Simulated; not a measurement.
# Angle-resolved view of the (111) face of rock-salt LuP (6-atom slab), part 2 of 4

Aim: the bands that angle-resolved photoemission would see on the (111) face of rock-salt LuP (6-atom slab), and the vacuum level.

DFT, PBEsol, plane-wave PAW, default files, scalar-relativistic (the session's first sound run).

So far. Step 2 (The crystal that the slab is cut from): The run ends at a pressure of -3.63 GPa.

### 4. Layer-resolved bands, DOS and potential

This is the main run. States are solved along the surface zone's path and weighed by where they lie along the normal, since photoemission sees the top layers.

input.yaml

```yaml
crystal:
  lattice:
    - [3.9058563104, 0.0, 0.0]
    - [1.9529281552, 3.3825707883, 0.0]
    - [0.0, 0.0, 21.9727958075]
  atoms:
    - { symbol: Lu, position: [0.0, 0.0, 0.6679761266] }
    - { symbol: P, position: [0.6666666667, 0.6666666667, 0.6049464356] }
    - { symbol: Lu, position: [0.3333333333, 0.3333333333, 0.5302325435] }
    - { symbol: P, position: [0.0, 0.0, 0.4636187829] }
    - { symbol: Lu, position: [0.6666666667, 0.6666666667, 0.391145453] }
    - { symbol: P, position: [0.3333333333, 0.3333333333, 0.318575754] }
kpoints:
  mp_grid: { grid: [12, 12, 1] }
scf:
  occupations: { method: fermi_dirac, width: 0.05 }
  n_extra_bands: 9
hamiltonian:
  xc: pbesol
  pseudopotentials: { kind: paw }
output:
  forces: true
  write_potential: true
  volumetric_format: []
  efg: { contact_densities: true }
  dos:
    projected: true
    de: 0.05
    e_range: [-30, 12]
    method: { smearing: { sigma: 0.15, scheme: gaussian } }
  eigenstates:
    kpoints:
      - [-0.33333333, 0.33333333, 0.0]
      - [-0.36666667, 0.31666667, 0.0]
      - [-0.4, 0.3, 0.0]
      - [-0.43333333, 0.28333333, 0.0]
      - [-0.46666667, 0.26666667, 0.0]
      - [0.5, 0.25, 0.0]
      # [... 40 more points ...]
      - [-0.36666667, 0.26666667, 0.0]
      - [-0.35, 0.3, 0.0]
    e_range: [-8.0, 4.0]
    unfold:
      supercell_matrix: [[1, 0, 0], [0, 1, 0], [0, 0, 1]]
      layers:
        axis: 3
        edges: [0.136532, 0.427382, 0.427482, 0.567489, 0.567589, 0.850019]
efield:
  axis: 3
  dipole_correction: true
```

The run is started by

```console
dft run input.yaml --threads 4 --pin off --max-ram 12288MiB --backend cpu --events-out ev --progress --plain --runs-dir out
```

Numbers of over 12 decimals in the logs are rounded to 6 here.

The program printed:

```text
Lu: projections on atomic orbitals take those of the free atom [Kr 4d10] 4f14 5s2 5p6 5d1 6s2, of charge +0.00 (hamiltonian.pseudopotentials.projection_atoms); the dataset's partial waves leave at most 5.1e-5 of an orbital's norm unspanned inside its sphere
[...]
Lu: output.efg is read without spin–orbit coupling, which moves field gradients at and beside such atoms by some per cent and up to a factor of two; PAW files take it under magnetization.noncollinear and magnetization.spin_orbit
[...]
Crystal: 6 atoms, lattice volume = 290.301 Å³
Basis set: ecut = 420 eV, 5761 PW (Γ), exchange–correlation on 54×54×300 points (8 copies of the dense FFT grid, shifted against one another)
Bands: 54, of which v1, the nominal top of the filled ones, is band 45 counted from 1 (44 counted from 0)
Symmetry: 6 space group operations
[...]
k-points: 19 of 144 (time reversal used)
[...]
SCF iter   1: F=—  HF=-46059.368476 eV  |F-HF|=—  |Δ(HF+E_count)|=         —  Δρ=3.67e-3  dr2=1.40e-1  ethr=1.77e-3  p=0.192 e·Å  D=1.19e-1 V/Å  ΔV_dip=-2.62 eV  dr2_dipole=1.26e-2  V_vac-E_F(+/−)=3.71/6.33 eV  ⟨swp⟩=9.3  Hψ=5069  notcnv=0  defer=13
[...]
SCF iter  10: F=-46059.340974 eV  HF=-46059.340973 eV  |F-HF|=2.27e-8  |Δ(HF+E_count)|=   1.34e-7  Δρ=4.02e-6  dr2=8.24e-8  ethr=1.11e-10  p=0.161 e·Å  D=1.00e-1 V/Å  ΔV_dip=-2.21 eV  dr2_dipole=6.35e-10  V_vac-E_F(+/−)=3.99/6.20 eV  ⟨swp⟩=21.2  Hψ=11465  notcnv=0
[...]
SCF 1 converged in 10 iterations: F = -46059.340974 eV  dr2 = 8.24e-8
[...]
efield: sawtooth ramp at fractional position 0.9433 (kept from the solve that this one continues, or follows in the run), width 0.1000; the density the first Hamiltonian is built on has a dipole p = 0.161 e·Å; the dipole correction subtracts the counter field D = 1.00e-1 V/Å, which shifts the + side's vacuum level by -2.21 eV against the − side's; the planar-averaged density in the ramp window peaks in size at 4.0e-5 e/Å³
[...]
SCF converged after 10 iterations
Free energy (F): -46059.340974 eV
[...]
Internal energy: -46059.288352 eV  (E = F + TS)
E sigma→0 (E₀):  -46059.314663 eV
Entropy (-TS):   -0.052622 eV (-8.770 meV/atom)
Fermi energy:    2.721406 eV
Dipole field:    D = 0.100383 V/Å  (p = 0.161045 e·Å, saw-weighted, corrected)
Work function:   Φ+ = 3.9925 eV   Φ− = 6.1989 eV
[...]
--- Forces (eV/Å), atoms counted from 1 ---
  atom   1  Lu     0.00000000     0.00000000     0.01535944
  atom   2  P     -0.00000000     0.00000000     0.00956279
  atom   3  Lu     0.00000000     0.00000000    -0.02100685
  atom   4  P     -0.00000000    -0.00000000     0.00853961
  atom   5  Lu     0.00000000     0.00000000    -0.61369599
  atom   6  P     -0.00000000     0.00000000     0.60114480
  max |Σ_I F_I| component: 9.62e-5 eV/Å
--- PAW observables at the nuclei: V_zz in 10²¹ V/m², potentials from the cell's mean, atoms counted from 1 ---
  atom   1  Lu V_zz =    +9.681674   η = 0.0000   by run symmetry: allowed
            electrostatic potential = -13856.826546 V   contact ρ = 6956047.836383 e/Å³
  atom   2  P  V_zz =    +0.446675   η = 0.0000   by run symmetry: allowed
            electrostatic potential = -1489.278238 V   contact ρ = 15961.164669 e/Å³
  atom   3  Lu V_zz =    +2.256403   η = 0.0000   by run symmetry: allowed
            electrostatic potential = -13857.844857 V   contact ρ = 6956002.258955 e/Å³
  atom   4  P  V_zz =    +1.233583   η = 0.0000   by run symmetry: allowed
            electrostatic potential = -1489.767000 V   contact ρ = 15961.340042 e/Å³
  atom   5  Lu V_zz =    +0.994031   η = 0.0000   by run symmetry: allowed
            electrostatic potential = -13858.371806 V   contact ρ = 6956027.847956 e/Å³
  atom   6  P  V_zz =    -1.499271   η = 0.0000   by run symmetry: allowed
            electrostatic potential = -1489.564335 V   contact ρ = 15970.008118 e/Å³
--- Band table (eV; the first three rows and the last of 19) ---
  k-point 0: bands = [... 41 lower, 1.3446, 1.9647, 2.7561, 3.1737, 3.1737, 4.0482, 4.0482, 4.3925, ... 5 higher]
  k-point 1: bands = [... 41 lower, 1.3125, 2.1051, 2.5183, 3.1027, 3.1226, 3.8706, 4.0776, 4.3015, ... 5 higher]
  k-point 2: bands = [... 41 lower, 1.2226, 1.9103, 2.3455, 2.8500, 2.9965, 3.4815, 4.1943, 4.2975, ... 5 higher]
  k-point 18: bands = [... 41 lower, 0.4442, 1.1748, 1.5760, 2.3468, 2.9572, 3.5998, 4.7053, 5.2083, ... 5 higher]
```

It took 15 s on 4 threads of Intel Xeon 6975P-C (Granite Rapids), shared host; peak memory 1.1 GiB.

Numbers from this step:

- Fermi energy: 2.721 eV
- zero of energy: Fermi level
- share of occupied states in no projected shell: 0.0029 of the occupied states in the window
- DOS at the Fermi level: 6.478 states/eV/cell
- work function, upper face: 3.991 eV

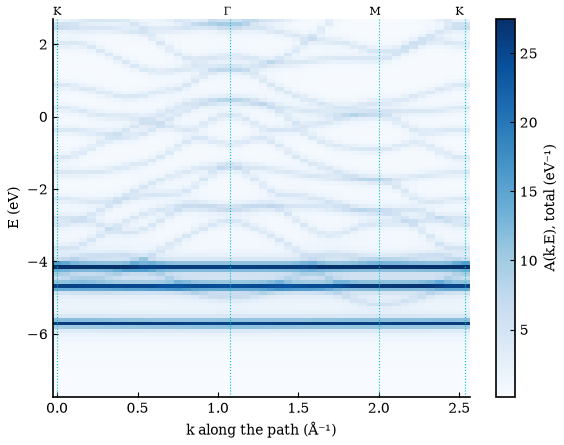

A(k,E), total over k along the path and E. Zero: Fermi level.

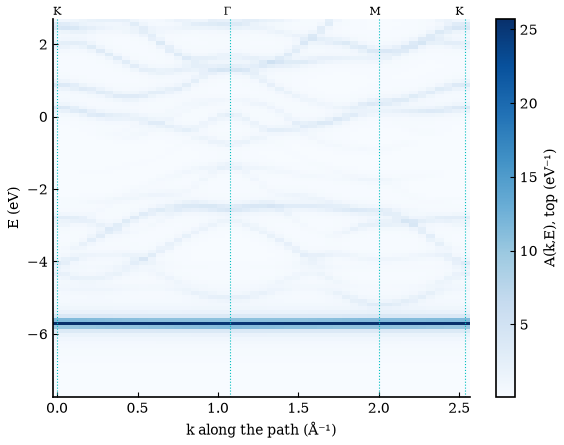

A(k,E), top over k along the path and E. Zero: Fermi level.

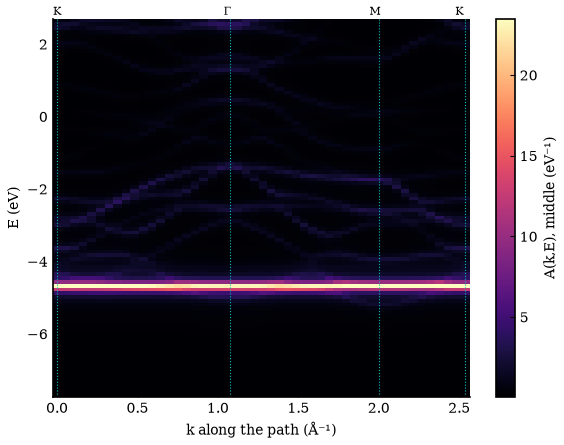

A(k,E), middle over k along the path and E. Zero: Fermi level.

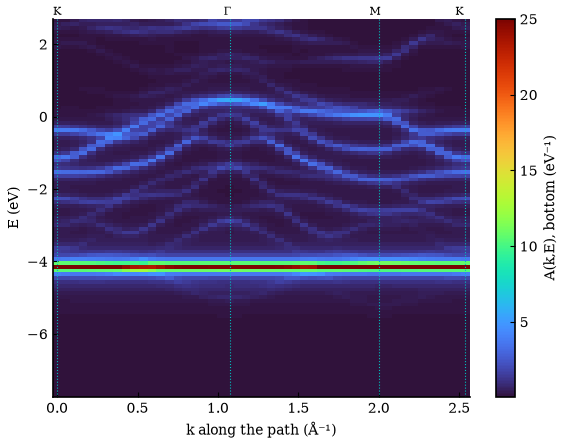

A(k,E), bottom over k along the path and E. Zero: Fermi level.

Peaks of A(k,E) at the labelled points: for each region the eleven nearest the zero at most, each over 6 % of that point's highest, and the highest may be left out; weight and spread sum the levels within three half widths or 0.3 eV, so near peaks share levels. Peaks of the spectral function, the first 40 of 91 rows:

| point | weight on | E (eV) | A (1/eV) | weight near the peak | rms spread of levels (eV) |
| --- | --- | --- | --- | --- | --- |
| K | total | -2.96 | 4.985 | 2 | 0.093 |
| K | total | -2.78 | 4.943 | 2 | 0.093 |
| K | total | -2.28 | 4.336 | 1 | 0 |
| K | total | -1.54 | 4.291 | 1 | 0 |
| K | total | -1.14 | 4.27 | 1 | 0 |
| K | total | -0.38 | 4.17 | 1 | 0 |
| K | total | 0.24 | 4.177 | 1 | 0 |
| K | total | 0.88 | 4.142 | 1 | 0 |
| K | total | 1.98 | 4.251 | 1 | 0 |
| K | total | 2.48 | 8.069 | 2 | 0.002 |
| K | top | -5.7 | 25.75 | 6.994 | 0.022 |
| K | top | -4.34 | 2.228 | 0.597 | 0.089 |
| K | top | -4.04 | 3.335 | 0.861 | 0.035 |
| K | top | -2.78 | 2.791 | 0.905 | 0.084 |
| K | top | 0.24 | 3.963 | 0.979 | 0 |
| K | top | 0.88 | 3.539 | 0.865 | 0 |
| K | top | 1.98 | 2.859 | 0.679 | 0 |
| K | top | 2.48 | 4.999 | 1.241 | 0.002 |
| K | middle | -4.68 | 23.89 | 6.776 | 0.035 |
| K | middle | -3.64 | 3.189 | 0.734 | 0 |
| K | middle | -2.96 | 2.641 | 0.897 | 0.089 |
| K | middle | -2.8 | 1.747 | 0.897 | 0.089 |
| K | middle | -2.28 | 1.978 | 0.468 | 0 |
| K | middle | 2.5 | 2.521 | 0.625 | 0.001 |
| K | bottom | -4.14 | 25.4 | 6.902 | 0.035 |
| K | bottom | -3.66 | 1.571 | 0.211 | 0 |
| K | bottom | -2.28 | 2.04 | 0.481 | 0 |
| K | bottom | -1.54 | 3.403 | 0.808 | 0 |
| K | bottom | -1.14 | 3.652 | 0.873 | 0 |
| K | bottom | -0.38 | 3.785 | 0.937 | 0 |
| Γ | total | -4.14 | 25.92 | 7 | 0.027 |
| Γ | total | -2.88 | 4.577 | 1 | 0 |
| Γ | total | -2.54 | 8.342 | 2 | 0 |
| Γ | total | -1.38 | 8.155 | 2 | 0 |
| Γ | total | -0.76 | 4.263 | 1 | 0 |
| Γ | total | 0.04 | 4.409 | 1 | 0 |
| Γ | total | 0.46 | 8.193 | 2 | 0 |
| Γ | total | 1.32 | 8.287 | 2 | 0 |
| Γ | total | 1.66 | 4.547 | 1 | 0 |
| Γ | total | 2.56 | 9.89 | 5 | 0.162 |

The DOS has structure finer than the step of the table below, so its rows give means over 2 eV, whole bins alone (the curve runs from -29.7 to 2.42 eV). Peaks (eV: height): total -26.6: 20.4, -5.7: 47.1, -4.7: 48.6, -4.2: 48.8; Lu 4f -5.7: 46.8, -4.7: 46.5, -4.2: 46.7; P 3p -3.9: 3.06, -2.5: 4.40, -1.6: 3.41, 0.1: 2.77; Lu 5d -2.5: 2.20, -1.6: 1.64, 0.1: 3.26, 1.5: 2.73; P 3s -10.2: 2.67, -9.7: 2.22, -8.4: 2.77.

* holds the states left over by the projection beside any projected weight of its own. DOS against E, zero at the Fermi level; means over each step; 7 of 8 lines; values in states/eV/cell:

| E (eV) | total | Lu 4f | P 3p | Lu 5d | P 3s | Lu 6s | Lu 6p* |
| --- | --- | --- | --- | --- | --- | --- | --- |
| -28 | 3.00 | 0 | 0.0222 | 0.00873 | 0.00546 | 0.00306 | 0 |
| -26 | 6.00 | 0 | 0.0646 | 0.0193 | 0.0138 | 0.00658 | 0 |
| -24 | 0 | 0 | 0 | 0 | 0 | 0 | 0 |
| -22 | 0 | 0 | 0 | 0 | 0 | 0 | 0 |
| -20 | 0 | 0 | 0 | 0 | 0 | 0 | 0 |
| -18 | 0 | 0 | 0 | 0 | 0 | 0 | 0 |
| -16 | 0 | 0 | 0 | 0 | 0 | 0 | 0 |
| -14 | 0 | 0 | 0 | 0 | 0 | 0 | 0 |
| -12 | 0.141 | 3.5e-4 | 0.00164 | 0.00589 | 0.0750 | 0.0564 | 0.00179 |
| -10 | 1.87 | 0.00903 | 0.0213 | 0.402 | 1.20 | 0.203 | 0.0336 |
| -8 | 0.988 | 0.00380 | 0.0155 | 0.140 | 0.765 | 0.0542 | 0.00871 |
| -6 | 7.22 | 7.02 | 0.119 | 0.0539 | 0.00489 | 0.0281 | 0.00341 |
| -4 | 16.5 | 13.9 | 1.59 | 0.655 | 0.0663 | 0.268 | 0.0540 |
| -2 | 4.17 | 0.0640 | 2.64 | 1.27 | 0.0378 | 0.0767 | 0.0820 |
| 0 | 4.03 | 0.0141 | 1.73 | 1.80 | 0.0676 | 0.269 | 0.151 |

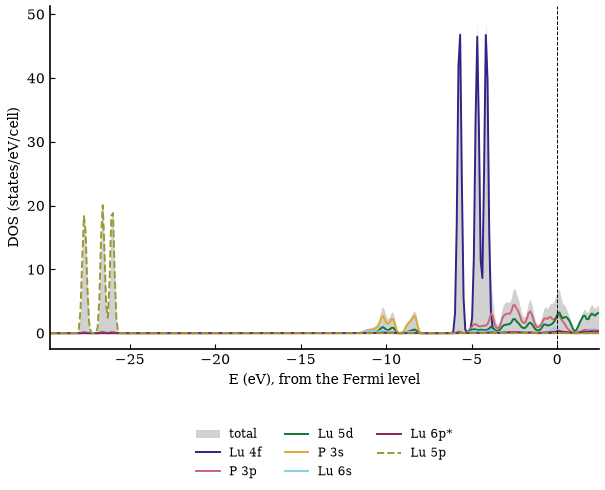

DOS against E.

Simulated valence spectra by photon energy, shown to 13 eV, since a deeper line would dwarf them at some energies; the 100 % can be that line's tail at the edge; this run's widths, added to any smearing of the DOS itself: Gaussian 0.35 eV, Lorentzian 0.1 eV. The intensity by binding energy, zero at the Fermi level; values in % of the maximum within 13 eV:

| binding energy (eV) | 21.2 eV | 150 eV | 900 eV | 1486.7 eV | 5950 eV |
| --- | --- | --- | --- | --- | --- |
| -1 | 0.934 | 0.0437 | 0.0628 | 0.0730 | 0.157 |
| 0 | 50.6 | 0.285 | 0.409 | 0.702 | 4.32 |
| 1 | 27.5 | 0.270 | 0.361 | 0.555 | 2.73 |
| 2 | 48.1 | 0.801 | 0.739 | 1.03 | 4.06 |
| 3 | 75.6 | 1.68 | 1.55 | 1.99 | 6.24 |
| 4 | 54.9 | 14.3 | 38.7 | 45.6 | 62.8 |
| 5 | 36.9 | 16.5 | 26.4 | 28.6 | 34.5 |
| 6 | 22.4 | 40.1 | 40.2 | 40.2 | 40.3 |
| 7 | 0.787 | 0.676 | 0.758 | 0.783 | 0.920 |
| 8 | 3.01 | 0.279 | 0.382 | 0.506 | 2.47 |
| 9 | 3.03 | 0.197 | 0.275 | 0.404 | 2.56 |
| 10 | 28.5 | 0.898 | 0.836 | 1.39 | 10.1 |
| 11 | 4.72 | 0.335 | 0.271 | 0.422 | 3.09 |
| 12 | - | 0.0422 | 0.0502 | 0.0593 | 0.192 |

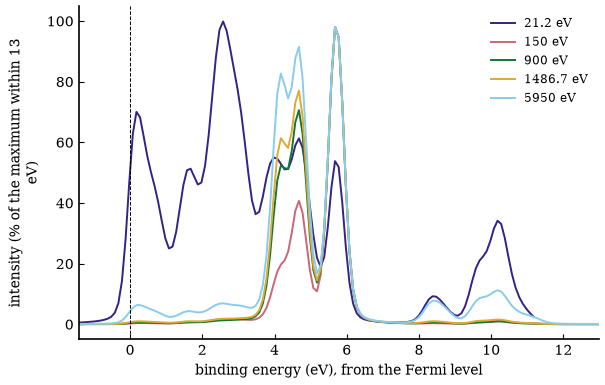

Intensity, plotted against binding energy.

Maxima picked by a test of local sharpness, so broad peaks and shoulders can be missing; peaks within 0.45 eV of a curve's cut are left out. Valence peaks, by row:

| photon energy (eV) | binding energy (eV) | height (% of the maximum within 13 eV) | main shell | its share (%) |
| --- | --- | --- | --- | --- |
| 21.2 | 10.2 | 34.4 | Lu 5d | 88.34 |
| 21.2 | 8.4 | 9.345 | Lu 5d | 83.16 |
| 21.2 | 5.7 | 54.79 | Lu 4f | 92.05 |
| 21.2 | 4.65 | 61.32 | Lu 4f | 46.45 |
| 21.2 | 4 | 55.13 | Lu 5d | 49.64 |
| 21.2 | 2.55 | 100 | Lu 5d | 73.1 |
| 21.2 | 1.65 | 51.69 | Lu 5d | 76.14 |
| 21.2 | 0.2 | 70.58 | Lu 5d | 89.43 |
| 150 | 5.7 | 100 | Lu 4f | 99.91 |
| 150 | 4.65 | 40.76 | Lu 4f | 98.7 |
| 900 | 27.65 | 7.776 | Lu 5p | 99.66 |
| 900 | 26.55 | 5.662 | Lu 5p | 99.46 |
| 900 | 5.7 | 100 | Lu 4f | 99.97 |
| 900 | 4.65 | 70.99 | Lu 4f | 99.66 |
| 900 | 4.2 | 52.74 | Lu 4f | 99.51 |
| 1487 | 27.65 | 18.12 | Lu 5p | 99.78 |
| 1487 | 26.55 | 14.37 | Lu 5p | 99.68 |
| 1487 | 26.05 | 11.19 | Lu 5p | 99.71 |
| 1487 | 5.7 | 100 | Lu 4f | 99.94 |
| 1487 | 4.65 | 77.53 | Lu 4f | 99.49 |
| 1487 | 4.2 | 61.64 | Lu 4f | 99.31 |
| 5950 | 27.65 | 280.6 | Lu 5p | 99.92 |
| 5950 | 26.55 | 258.5 | Lu 5p | 99.89 |
| 5950 | 26.05 | 228.6 | Lu 5p | 99.91 |
| 5950 | 10.2 | 11.23 | P 3s | 73.34 |
| 5950 | 8.45 | 7.859 | P 3s | 81.03 |
| 5950 | 5.7 | 100 | Lu 4f | 99.64 |
| 5950 | 4.65 | 92.16 | Lu 4f | 97.15 |
| 5950 | 4.2 | 82.78 | Lu 4f | 96.65 |
| 5950 | 2.55 | 6.927 | Lu 5d | 73.48 |
| 5950 | 1.65 | 4.361 | Lu 5d | 76.5 |
| 5950 | 0.25 | 6.413 | Lu 5d | 63.8 |

The planar mean, electrostatic potential oscillates, so the rows of the table below give means over windows of 2 Å about each position, cut where the curve ends. Its maxima inside the range that stand out by 2 % of the span (Å: eV): 1.0: 6.20, 7.6: -3.35, 9.5: -3.87, 10.8: -5.54, 12.6: -3.89, 13.9: -7.27. Its minima: 7.0: -6.13, 8.6: -11.9, 10.3: -7.78, 11.7: -12.4, 13.3: -8.52, 14.6: -13.4.

From the Fermi level. Planar mean, electrostatic potential against z; means over each step:

| z (Å) | planar mean, electrostatic potential (eV) |
| --- | --- |
| 0 | 5.74 |
| 2 | 6.20 |
| 4 | 6.18 |
| 6 | 2.30 |
| 8 | -7.31 |
| 10 | -6.18 |
| 12 | -8.19 |
| 14 | -9.61 |
| 16 | -0.699 |
| 18 | 3.86 |
| 20 | 4.01 |

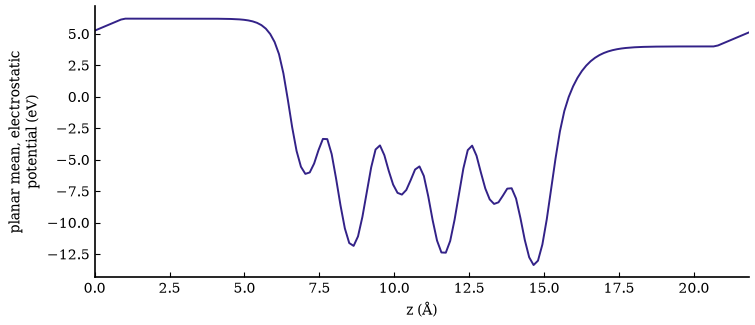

Planar mean, electrostatic potential, plotted against z.

The intensity has structure finer than the step of the table below, so its rows give means over 2.5 eV, whole bins alone (the curve runs from -29.7 to 1.43 eV). Peaks (eV: height): P K-beta -2.58: 99.9; P K-beta, E along x -2.48: 100; P K-beta, E along y -2.48: 100; P K-beta, E along z -2.67: 101, -0.57: 84.2; P L2,3 -10.07: 99.5, -8.47: 96.8.

Shapes are the site's partial DOS without matrix elements, which overweights lines from ligand s bands. The intensity by emission energy less the core level's binding energy, zero at the Fermi level; means over each step; values in % of the unpolarised maximum:

| emission energy less the core level's binding energy (eV) | P K-beta | P K-beta, E along x | P K-beta, E along y | P K-beta, E along z | P L2,3 |
| --- | --- | --- | --- | --- | --- |
| -27.5 | 1.53 | 1.59 | 1.59 | 1.42 | 0.566 |
| -25.0 | 0.853 | 0.864 | 0.864 | 0.829 | 0.235 |
| -22.5 | 0.119 | 0.120 | 0.120 | 0.116 | 0.00765 |
| -20.0 | 0.122 | 0.122 | 0.122 | 0.120 | 0.0110 |
| -17.5 | 0.157 | 0.158 | 0.158 | 0.155 | 0.0191 |
| -15.0 | 0.227 | 0.228 | 0.228 | 0.224 | 0.0435 |
| -12.5 | 0.415 | 0.419 | 0.419 | 0.404 | 1.66 |
| -10.0 | 1.32 | 1.32 | 1.32 | 1.31 | 57.2 |
| -7.5 | 2.26 | 2.26 | 2.26 | 2.26 | 25.3 |
| -5.0 | 29.2 | 30.4 | 30.4 | 26.9 | 1.78 |
| -2.5 | 80.5 | 82.6 | 82.6 | 76.2 | 2.75 |
| 0.0 | 35.9 | 32.2 | 32.2 | 42.1 | 2.12 |

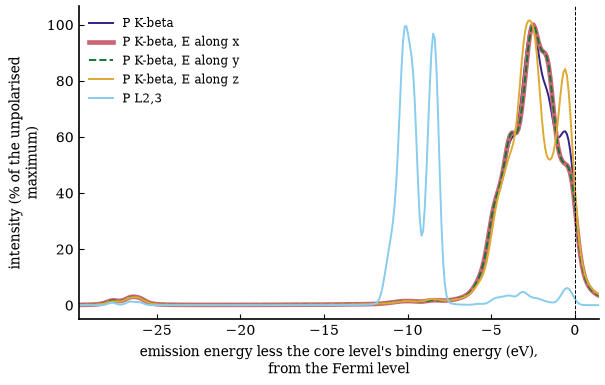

Intensity against emission energy less the core level's binding energy.

Broadened DOS, unweighted empty DOS against E, zero at the Fermi level; read off at these points:

| E (eV) | broadened DOS, unweighted empty DOS (states/eV/cell) |
| --- | --- |
| -0.93 | 5.5e-5 |
| -0.62 | 0.0121 |
| -0.33 | 0.430 |
| -0.03 | 2.79 |
| 0.28 | 4.56 |
| 0.68 | 2.75 |
| 0.97 | 1.37 |
| 1.27 | 1.88 |
| 1.57 | 3.15 |
| 1.88 | 3.79 |

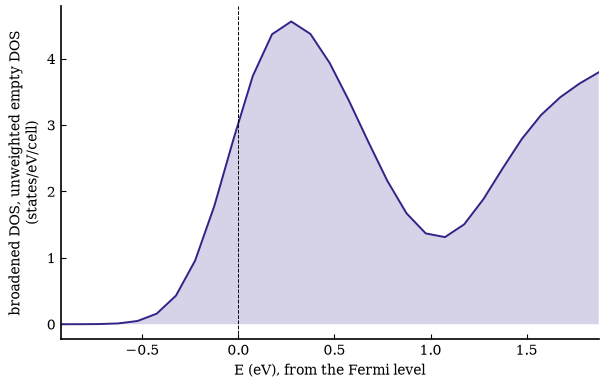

Broadened DOS, unweighted empty DOS against E.

The spectra weight each projected shell by its atomic cross section (Dirac–Hartree–Slater) and angular factor, for linear light with the analyser at 0° from the polarisation. Broadening, on top of any smearing of the DOS itself: a Gaussian of 0.35 eV and a Lorentzian of 0.1 eV plus 0 times the binding energy (full widths), Fermi edge at 20 K. Each atom is damped by exp[−depth/(λ cos θ)], θ = 60° from the normal, λ from the universal curve. Curves are cut 10 eV under the photon energy, above any shell that the free atom's threshold puts out of reach, or at the lower edge of the window: 11.2 eV at 21.2 eV, 29.7 eV at 150 eV, 29.7 eV at 900 eV, 29.7 eV at 1486.7 eV and 29.7 eV at 5950 eV. A star in tables and legends marks shells that hold the states left over by the projection (0.3 % of the filled ones), a stand-in for orbitals that the files don't project on. Dipole terms alone, which is rough above 3 keV; no background, satellites or final-state effects.

Share of each shell in the spectrum's area (%), by photon energy:

| shell | 21.2 eV | 150 eV | 900 eV | 1486.7 eV | 5950 eV |
| --- | --- | --- | --- | --- | --- |
| Lu 5p | 0.0 | 1.8 | 7.2 | 15.0 | 69.2 |
| Lu 5d | 65.9 | 0.2 | 0.9 | 1.7 | 3.0 |
| Lu 4f | 14.3 | 93.2 | 90.4 | 81.4 | 24.1 |
| P 3s | 1.4 | 1.4 | 0.9 | 1.3 | 2.7 |
| P 3p | 17.8 | 3.2 | 0.6 | 0.5 | 0.2 |

Cross sections used, in Mb an electron:

| shell | 21.2 eV | 150 eV | 900 eV | 1486.7 eV | 5950 eV |
| --- | --- | --- | --- | --- | --- |
| Lu 5p | - | 0.035 | 0.0045 | 0.0022 | 1.6e-4 |
| Lu 5d | 3.4 | 0.0051 | 0.0018 | 7.5e-4 | 2.3e-5 |
| Lu 4f | 0.092 | 0.52 | 0.030 | 0.0063 | 3.5e-5 |
| P 3s | 0.075 | 0.054 | 0.0022 | 7.5e-4 | 2.4e-5 |
| P 3p | 0.40 | 0.052 | 7.2e-4 | 1.6e-4 | 1.5e-6 |

(Part 2 of 4 ends here.)

[Logs are printed without paths, hosts, clocks, repeated set-up lines and the standing remarks that a program may print on its own settings, such as how far it seeks lower states.]

[Hosts, paths, dates, database ids (printed as entryN), source tags and the programs' standing remarks are cut or masked in the printed files.]

[Maps of the electrostatic potential energy from the program leave out the sawtooth potential of an applied field or a dipole correction, so their vacuum need not be flat; work functions include it.]
